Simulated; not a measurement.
**Single-point calculation of W3Si**

System: W3Si (Fmmm, 16 atoms in the cell).
Method: DFT PBE, scalar-relativistic, plane waves, PAW, no spin polarisation.

The structure derives from a Materials Project entry. It belongs to a series of runs on one base structure; here: the crystal above the cut slid by 0.5 of the vector 1 a1 + -1 a2 (7.365 Å). Figures and captions count atoms from 1; the log counts them from 0 in places.

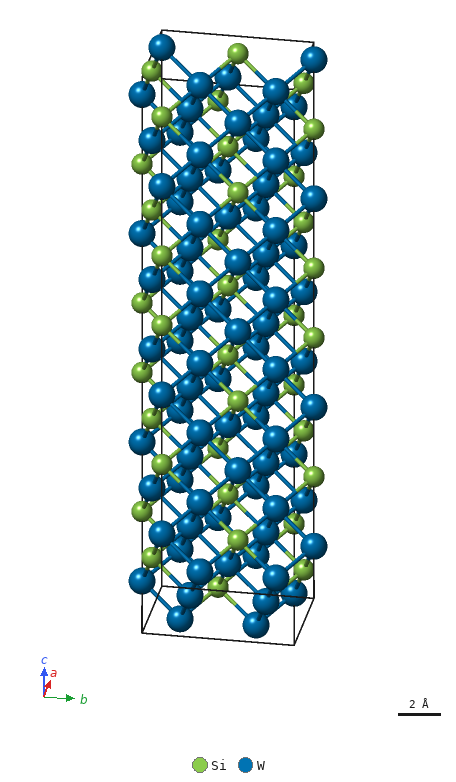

*The structure (ball-and-stick view of the cell 4 times as large as that of the calculation, set on its symmetry axes, seen at an oblique angle). An atom can appear more than once, as a periodic image.*

Near neighbours in the periodic cell (some may lie outside the picture): Si has 6 W at 2.60 Å; W has 2 Si at 2.60 Å and 4 W at 2.60 Å.

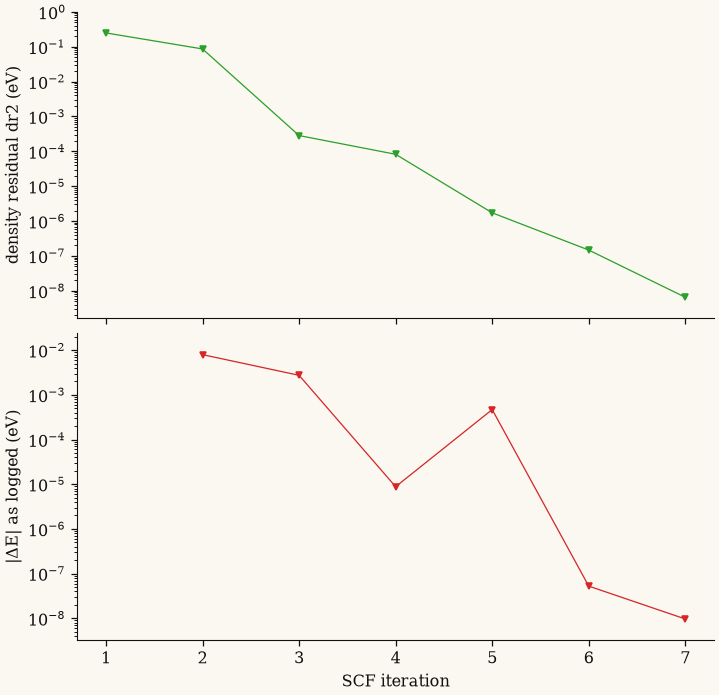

*Convergence of the self-consistent field: density residual dr2 and size of the energy change against the SCF iteration.*

The residual falls at every step.

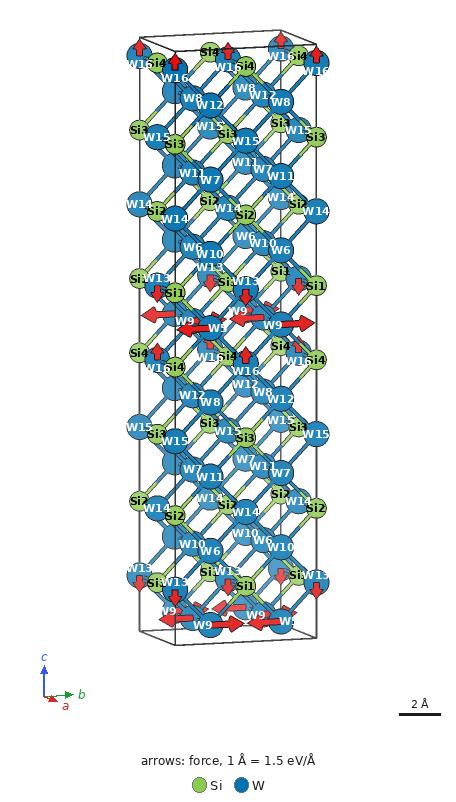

*Forces on the atoms as red arrows (ball-and-stick view of the cell 4 times as large as that of the calculation, set on its symmetry axes, seen slightly off an axis; atoms are numbered from 1 in the order of the input); the smallest are left out.*

The largest act on W5, W9 (2.69 eV/Å); W13, W16 (1.30 eV/Å). The geometry is not a stationary point of this energy.

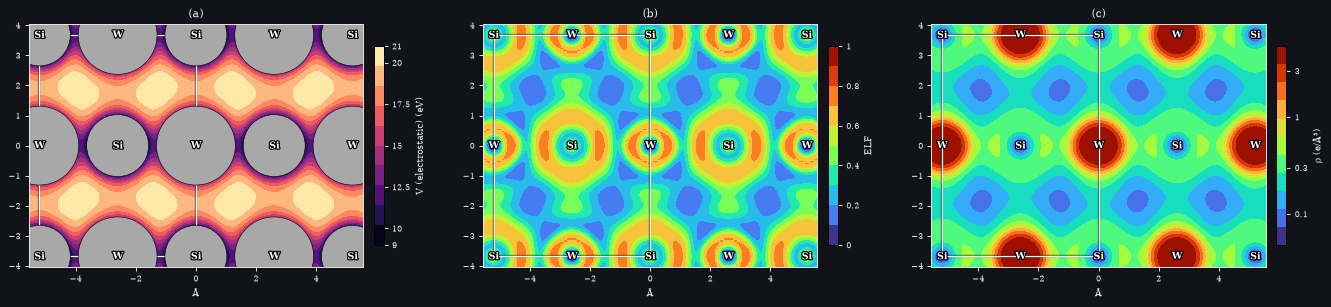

*(a) electrostatic potential energy of an electron; (b) ELF; (c) valence charge density (pseudo) on the (001) plane of the conventional cell. Grey discs, where drawn, cover atomic cores.*

The section cuts through Si and W sites. Si–W (2.60 Å): ρ at the midpoint is about 0.41 e/Å³; the ELF is about 0.45 at the midpoint. Away from the nuclei the density in this plane falls to 0.1 e/Å³ at its lowest. The strong features right at W lie inside the PAW spheres (semicore, d or f shells) and say nothing about bonding. Outside the cores the potential energy rises away from the atoms and is highest about 2.2 Å from the nearest atoms; outside the discs it spans about 11 eV, and its zero is arbitrary. The fields are those of the smooth PAW valence density.

The input that produced these results follows, with the program's output.

Input file
```yaml
crystal:
  lattice:
    - [-2.6037661908, 2.6037661908, -2.6037661908]
    - [-2.6037661908, -2.6037661908, 2.6037661908]
    - [0.0, 13.0188309541, 7.8112985725]
  atoms:
    - { symbol: Si, position: [0.40625, 0.59375, 0.1875] }
    - { symbol: Si, position: [-0.21875, 0.21875, 0.4375] }
    - { symbol: Si, position: [0.15625, 0.84375, 0.6875] }
    - { symbol: Si, position: [-0.46875, 0.46875, 0.9375] }
    - { symbol: W, position: [0.71875, 0.28125, 0.0625] }
    - { symbol: W, position: [0.09375, 0.90625, 0.3125] }
    - { symbol: W, position: [0.46875, 0.53125, 0.5625] }
    - { symbol: W, position: [-0.15625, 1.15625, 0.8125] }
    - { symbol: W, position: [0.21875, 0.78125, 0.0625] }
    - { symbol: W, position: [0.59375, 0.40625, 0.3125] }
    - { symbol: W, position: [-0.03125, 1.03125, 0.5625] }
    - { symbol: W, position: [0.34375, 0.65625, 0.8125] }
    - { symbol: W, position: [-0.09375, 0.09375, 0.1875] }
    - { symbol: W, position: [0.28125, 0.71875, 0.4375] }
    - { symbol: W, position: [-0.34375, 0.34375, 0.6875] }
    - { symbol: W, position: [0.03125, 0.96875, 0.9375] }
basis:
  ecutwfc: 420
kpoints:
  mp_grid: { grid: [11, 11, 4] }
hamiltonian:
  xc: pbe
scf:
  occupations: { method: gaussian, width: 0.15 }
output:
  forces: true
  stress: true
  eigenvalues: true
  write_density: true
  write_potential: true
  elf: true
  volumetric_format: npy
```

Launched with:
```bash
dft run input.yaml --threads 2 --pin off --max-ram 5120MiB --backend cpu --events-out ev --progress --plain --runs-dir out
```

What the program printed
```
Warning: crystal.symmetry: narrowed to the stabiliser of the k-point mesh — unitary ops 8 → 4; excluded 4 operations that carry a point of the 11×11×4 mesh (shift [0, 0, 0]) off the mesh (the run samples exactly the mesh kpoints.mp_grid names, as under crystal.symmetry.detect: false, and its converged state has the mesh's symmetry, not the crystal's; ε∞, the Born charges and the force constants of a linear response (`dielectric:` by the response, `phonons.method: dfpt`) are averaged over those of the crystal's operations that the state keeps within a tolerance, where `mesh_tensors`, `unaveraged_element` or `gamma_mean_max_change_ev_ang2` stands beside them; a row that `dielectric.field_direction` solves alone is averaged likewise, with nothing beside; a Γ-centred mesh of equal divisions is mapped onto itself by every operation and keeps the whole group, as does a half-shifted one under kpoints.further_shifts: images)
Engine: dft, aarch64-unknown-linux-gnu
Pseudopotentials: kind: paw
Pseudopotential: Si, paw, valence charge 4, recommended cutoff 420 eV (normal), Si.paw
Pseudopotential: W, paw, valence charge 14, recommended cutoff 420 eV (normal), W.paw
Functional definition: PBE
  parameter kappa = 0.804
  parameter beta = 0.06672455060314922
  exchange = pbe_x(kappa = kappa, mu = beta*pi^2/3)
  correlation = pbe_c(beta = beta)
Crystal: 16 atoms, lattice volume = 282.440 Å³
Basis set: ecut = 420 eV, 5513 PW (Γ), exchange–correlation on 64×64×216 points (8 copies of the dense FFT grid, shifted against one another)
Bands: 111, of which v1, the nominal top of the filled ones, is band 92 counted from 1 (91 counted from 0)
Symmetry: 4 space group operations
k-points: 138 of 484
Non-local potential: Si, projectors of the file, l = 0: 2, l = 1: 2, l = 2: 2
Non-local potential: W, projectors of the file, l = 0: 3, l = 1: 2, l = 2: 2, l = 3: 1
PAW form: soft (Blöchl's): semilocal exchange-correlation on the pseudo side does not see the compensation charge
PAW one-centre angular grid: Si, 110 points (default); XC on 64 Gauss nodes
PAW one-centre angular grid: W, 590 points (default); XC on 64 Gauss nodes
Initial density: superposition of atomic densities (neutral atoms: chi_scale 0, normalization atom), corrected by the library's trained network
Initial wavefunctions: pseudopotential atomic-orbital guess
Functional: x = pbe(κ = 0.804, μ = 0.2195149727645171), c = pbe(β = 0.06672455060314922)
SCF iter   1: F=—  HF=-127140.308401 eV  |F-HF|=—  |Δ(HF+E_count)|=         —  Δρ=5.22e-3  dr2=2.49e-1  ethr=1.77e-3  ⟨swp⟩=5.7  Hψ=58734  notcnv=0
preconditioner: auto → Kerker (q_TF=auto, 2.540 Å⁻¹)  [metal: Δε(μ)=0.001 eV  Ē_g=4.545 eV  σ=0.150 eV  W_gap=0.00  n_scr=74 (ndim 8)  ℏωp=20.7 eV  f_vac=0.000  D(μ)=18.62/eV (n_scr^D=206)]
SCF iter   2: F=—  HF=-127140.300456 eV  |F-HF|=—  |Δ(HF+E_count)|=   7.95e-3  Δρ=2.98e-3  dr2=8.65e-2  ethr=1.36e-4  ⟨swp⟩=1.0  Hψ=17664  notcnv=0
SCF iter   3: F=—  HF=-127140.297715 eV  |F-HF|=—  |Δ(HF+E_count)|=   2.74e-3  Δρ=2.91e-4  dr2=2.84e-4  ethr=4.70e-5  ⟨swp⟩=1.8  Hψ=15178  notcnv=0
SCF iter   4: F=—  HF=-127140.297706 eV  |F-HF|=—  |Δ(HF+E_count)|=   8.81e-6  Δρ=8.44e-5  dr2=8.25e-5  ethr=1.54e-7  ⟨swp⟩=2.1  Hψ=21448  notcnv=0
SCF iter   5: F=—  HF=-127140.297237 eV  |F-HF|=—  |Δ(HF+E_count)|=   4.69e-4  Δρ=2.34e-5  dr2=1.73e-6  ethr=4.49e-8  ⟨swp⟩=1.5  Hψ=14642  notcnv=0
SCF iter   6: F=—  HF=-127140.297237 eV  |F-HF|=—  |Δ(HF+E_count)|=   5.25e-8  Δρ=5.85e-6  dr2=1.48e-7  ethr=5.43e-11  ⟨swp⟩=14.7  Hψ=112147  notcnv=0
SCF iter   7: F=-127140.297237 eV  HF=-127140.297237 eV  |F-HF|=3.20e-9  |Δ(HF+E_count)|=   9.65e-9  Δρ=1.14e-6  dr2=6.55e-9  ethr=5.43e-11  ⟨swp⟩=8.0  Hψ=88181  notcnv=0
SCF 1 converged in 7 iterations: F = -127140.297237 eV  dr2 = 6.55e-9
  greatest PAW one-centre occupation: 1.000 electrons in one spin orbital (limit 2), on the W atom at site 8 (counted from 0), in its partial waves of l = 0
SCF converged after 7 iterations
Free energy (F): -127140.297237 eV
Harris-Foulkes:  -127140.297237 eV  (|F-HF|=3.20e-9)
Internal energy: -127140.086091 eV  (E = F + TS)
E sigma→0 (E₀):  -127140.191664 eV
Entropy (-TS):   -0.211146 eV (-13.197 meV/atom)
Fermi energy:    16.759315 eV
--- Per-component energies (eV) ---
  E_band       = -1720.327211
  E_kinetic    = 5545.329155
  E_local      = -10726.031497  (includes V_loc(G=0)·N_el)
  E_nonlocal   = 138.589411
  E_hartree    = 3933.714992
  E_xc         = -3407.935694
  E_vxc        = -3032.157091  (∫ρ·V_xc dr)
  E_paw        = -104805.479989  (= ΣΔE_a)
  E_vpaw       = -1513.485704  (= ΣTr[D̂ρ^β])
  E_aug_tail   = -0.000716  (compensation charges beyond the density's cutoff)
  E_ewald      = -17818.271752
  E_smearing   = -0.211146  (= −TS)
  E_closure    = -0.000000  (closes the sum)
  Σ components = -127140.297237   (vs F -127140.297237, Δ=0.00e0)
--- Forces (eV/Å), atoms counted from 1 ---
  atom   1  Si     0.00000000     0.05255152     0.05198186
  atom   2  Si     0.00000000    -0.03258571    -0.03308731
  atom   3  Si     0.00000000     0.03258571     0.03308731
  atom   4  Si     0.00000000    -0.05255152    -0.05198186
  atom   5  W      0.00000000    -1.90557952     1.90476022
  atom   6  W      0.00000000     0.16926817     0.02816353
  atom   7  W      0.00000000     0.00000000     0.00000000
  atom   8  W      0.00000000    -0.16926817    -0.02816353
  atom   9  W      0.00000000     1.90557952    -1.90476022
  atom  10  W      0.00000000     0.02736232     0.17009873
  atom  11  W      0.00000000     0.00000000     0.00000000
  atom  12  W      0.00000000    -0.02736232    -0.17009873
  atom  13  W      0.00000000    -0.92098384    -0.92130248
  atom  14  W      0.00000000    -0.03504078    -0.03458706
  atom  15  W      0.00000000     0.03504078     0.03458706
  atom  16  W      0.00000000     0.92098384     0.92130248
  max |Σ_I F_I| component: 0.00e0 eV/Å
--- Stress (GPa, compression-positive) ---
        1.366230       0.000000       0.000000
        0.000000      -0.932762      -0.878466
        0.000000      -0.878466      -0.920835
  P = ⅓ Tr σ = -0.1625 GPa (-1.625 kbar)
--- Band table (eV; the first three rows and the last of 138) ---
  k-point 0: bands = ["-57.1541", "-57.1331", "-57.1319", "-57.0959", "-57.0489", "-57.0129", "-57.0110", "-56.9907", "-56.9901", "-56.9861", "-56.9860", "-56.9845", "-21.9710", "-21.9701", "-21.9667", "-21.9662", "-21.9357", "-21.9325", "-21.8708", "-21.8557", "-21.7203", "-21.7193", "-21.5481", "-21.5235", "-21.4832", "-21.4322", "-21.4309", "-21.4291", "-21.4281", "-21.4258", "-21.4153", "-21.4063", "-21.4040", "-21.3999", "-21.3378", "-21.3313", "-21.0998", "-21.0729", "-20.9509", "-20.9468", "-20.7458", "-20.7326", "-20.6541", "-20.6506", "-20.6190", "-20.6156", "-20.6142", "-20.6110", "6.3818", "7.1230", "7.1536", "8.3858", "10.4881", "11.6530", "11.7240", "12.0854", "12.1333", "12.1370", "12.2481", "12.2530", "12.2907", "12.2909", "12.3279", "12.8053", "12.8850", "12.9860", "13.0141", "13.1724", "13.1841", "13.2254", "13.2371", "13.6276", "13.6516", "13.6613", "13.6820", "14.0800", "14.5751", "15.0129", "15.1364", "15.4187", "15.6523", "16.0842", "16.0941", "16.1377", "16.2106", "16.2669", "16.3655", "16.4138", "16.4714", "16.5075", "16.5236", "16.6875", "17.3839", "17.5284", "17.5589", "17.7641", "17.9276", "18.1634", "18.2354", "18.3581", "18.4869", "18.5395", "18.5639", "18.6379", "18.7841", "18.8086", "18.8532", "18.9544", "18.9638", "18.9934", "19.4027"]
  k-point 1: bands = ["-57.1526", "-57.1415", "-57.1219", "-57.1003", "-57.0447", "-57.0222", "-57.0032", "-56.9914", "-56.9907", "-56.9861", "-56.9860", "-56.9845", "-21.9713", "-21.9696", "-21.9673", "-21.9659", "-21.9381", "-21.9376", "-21.8594", "-21.8528", "-21.7254", "-21.7158", "-21.5618", "-21.5446", "-21.4742", "-21.4322", "-21.4299", "-21.4292", "-21.4253", "-21.4224", "-21.4154", "-21.4063", "-21.4046", "-21.3999", "-21.3199", "-21.3007", "-21.1320", "-21.1177", "-20.9246", "-20.9099", "-20.7582", "-20.7509", "-20.6478", "-20.6470", "-20.6187", "-20.6165", "-20.6133", "-20.6113", "6.4322", "6.8205", "7.5115", "8.2419", "10.6346", "11.3531", "11.9285", "12.0981", "12.1171", "12.1554", "12.1620", "12.2243", "12.2681", "12.3266", "12.5143", "12.6502", "13.0045", "13.0097", "13.0350", "13.0382", "13.1794", "13.2107", "13.2404", "13.4113", "13.4545", "13.7327", "14.1939", "14.3362", "14.5249", "14.5712", "15.4390", "15.4410", "15.4736", "15.7181", "15.8529", "15.9853", "16.2390", "16.3709", "16.4163", "16.4723", "16.5513", "16.7510", "16.7777", "16.9953", "17.2073", "17.2745", "17.6995", "17.9623", "17.9662", "17.9930", "18.1002", "18.2346", "18.5167", "18.5578", "18.6469", "18.7000", "18.7069", "18.7187", "18.7911", "18.9158", "18.9427", "19.1152", "19.4532"]
  k-point 2: bands = ["-57.1488", "-57.1480", "-57.1125", "-57.1084", "-57.0380", "-57.0301", "-56.9983", "-56.9937", "-56.9907", "-56.9861", "-56.9860", "-56.9845", "-21.9714", "-21.9691", "-21.9678", "-21.9657", "-21.9424", "-21.9395", "-21.8501", "-21.8481", "-21.7326", "-21.7105", "-21.5720", "-21.5630", "-21.4688", "-21.4322", "-21.4292", "-21.4288", "-21.4250", "-21.4193", "-21.4154", "-21.4063", "-21.4051", "-21.3999", "-21.2964", "-21.2579", "-21.1678", "-21.1650", "-20.9003", "-20.8759", "-20.7731", "-20.7723", "-20.6438", "-20.6427", "-20.6183", "-20.6173", "-20.6123", "-20.6119", "6.5804", "6.5814", "7.8718", "7.9374", "10.9550", "10.9906", "12.0580", "12.0694", "12.1100", "12.1108", "12.1931", "12.1934", "12.2741", "12.3361", "12.5527", "12.8151", "12.8301", "12.9527", "13.0314", "13.1015", "13.1369", "13.1734", "13.2085", "13.2264", "13.6284", "13.8122", "14.2284", "14.4786", "14.6591", "14.8032", "14.9300", "15.0198", "15.5812", "15.7410", "15.7717", "16.2412", "16.3769", "16.3943", "16.4255", "16.4419", "16.4442", "16.5646", "16.8637", "17.3681", "17.4162", "17.5299", "17.5778", "17.5889", "17.6247", "18.0167", "18.3054", "18.4280", "18.5121", "18.5267", "18.6233", "18.7004", "18.7152", "18.7847", "18.8052", "18.8054", "18.8606", "18.9938", "18.9941"]
  k-point 137: bands = ["-57.1035", "-57.0991", "-57.0973", "-57.0945", "-57.0939", "-57.0825", "-57.0692", "-57.0479", "-56.9851", "-56.9641", "-56.9497", "-56.9378", "-22.0040", "-21.9937", "-21.9857", "-21.9830", "-21.9719", "-21.9656", "-21.9236", "-21.8745", "-21.7693", "-21.6940", "-21.6036", "-21.5278", "-21.4440", "-21.4215", "-21.4170", "-21.4067", "-21.3960", "-21.3891", "-21.3875", "-21.3772", "-21.3764", "-21.3692", "-21.3129", "-21.2718", "-21.1310", "-21.1151", "-20.9282", "-20.9228", "-20.7659", "-20.7558", "-20.6557", "-20.6528", "-20.6193", "-20.6180", "-20.6168", "-20.6164", "7.8947", "8.0571", "8.2060", "8.3417", "10.6186", "10.9041", "11.5682", "11.9726", "12.2545", "12.2911", "12.4991", "12.5972", "12.7066", "12.8961", "12.9816", "13.2207", "13.2665", "13.3877", "13.5070", "13.6049", "13.6113", "13.6698", "13.7079", "13.7853", "13.8931", "13.9134", "14.0336", "14.1135", "14.1896", "14.1977", "14.3217", "14.5518", "14.6103", "14.7013", "14.8450", "14.9117", "15.2122", "15.2794", "15.5557", "15.8795", "16.2424", "16.5324", "16.5788", "16.7251", "16.8487", "16.9895", "17.1601", "17.2326", "17.2921", "17.5309", "17.6768", "17.9186", "17.9785", "18.0052", "18.0443", "18.3647", "18.4305", "18.6403", "18.6982", "18.7221", "18.7431", "18.9491", "19.0167"]
```

Results in brief

```tsv
quantity	value
outcome	converged
space group (tolerance 0.01 Å)	Fmmm (69)
electrons treated	184
free energy	−127140.2972 eV
Fermi energy	16.759 eV
gap on the k-point mesh	none (metallic)
pressure	−0.16 GPa
largest force (length of the vector)	2.694 eV/Å
hardware	2 threads of Arm Neoverse V2, 24 GiB of memory available, shared host
wall time	2.9 min (CPU time 5.8 min)
peak memory	2.6 GiB
```

Remarks

Warnings of the run: the k-point mesh lowers the symmetry that the run can use. Spin–orbit coupling is left out, which matters for W.
